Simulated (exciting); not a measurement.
# X-ray absorption near the O K edge of CaO from the Bethe–Salpeter equation

CaO, hexagonal, space group P6₃/mmc (No. 194), a = 3.992 Å and c = 4.785 Å. The absorbing O atom has five Ca at 2.30 to 2.39 Å as nearest neighbours. The O K edge comes from the Bethe–Salpeter equation on LDA bands in exciting, an all-electron program, with 34 empty bands on 4 × 4 × 3 k-points and a Lorentzian half width of 0.45 eV. One curve leaves out the interaction between the excited electron and the core hole.

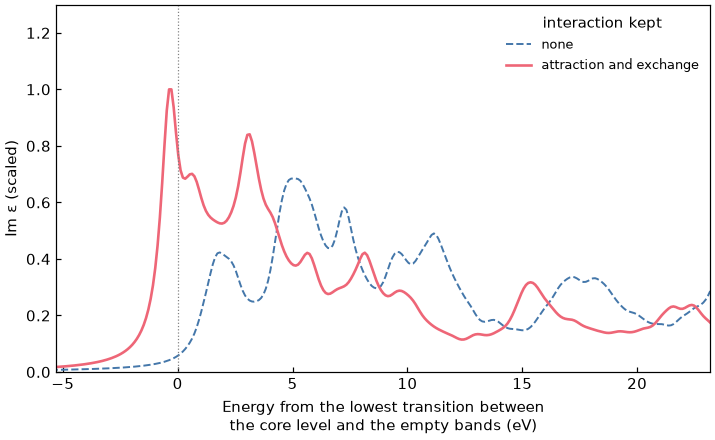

In the range drawn the curve without any interaction is highest at 5.1 eV, the one with the full interaction at −0.3 eV. Of the absorption drawn, the part below 3 eV rises from 12 to 36 %: the attraction between the electron and the hole moves weight down. The first bright line lies 0.4 eV below the plot's zero, too little on such a mesh to tell whether the core hole binds the electron. On 48 k-points such energies aren't converged. Fine structure above the first lines is partly a ripple of the mesh. The computed onset is no measured edge energy, so only energy differences are shown. CaO normally takes another structure (Fm3̄m).

Measured cost of this study's runs, whether or not they are used above (exciting, LDA, LAPW, CaO, 4 atoms), on shared hosts:

| run | k-mesh | empty bands | hardware | runs | wall time |
| --- | --- | --- | --- | --- | --- |
| SCF | 5×5×3 | – | 2 MPI ranks of Arm Neoverse V1 | 2 | 34 to 38 s each |
| core-level BSE | 4×4×3 | 34 | 2 MPI ranks of Arm Neoverse V1 | 1 | 21 min |
| independent-particle core spectrum, from stored matrix elements | 4×4×3 | 34 | 2 threads of Arm Neoverse V1 | 1 | 1.5 s |

Each time is that of one step. Some steps read the files of earlier runs, which need not all be listed here.
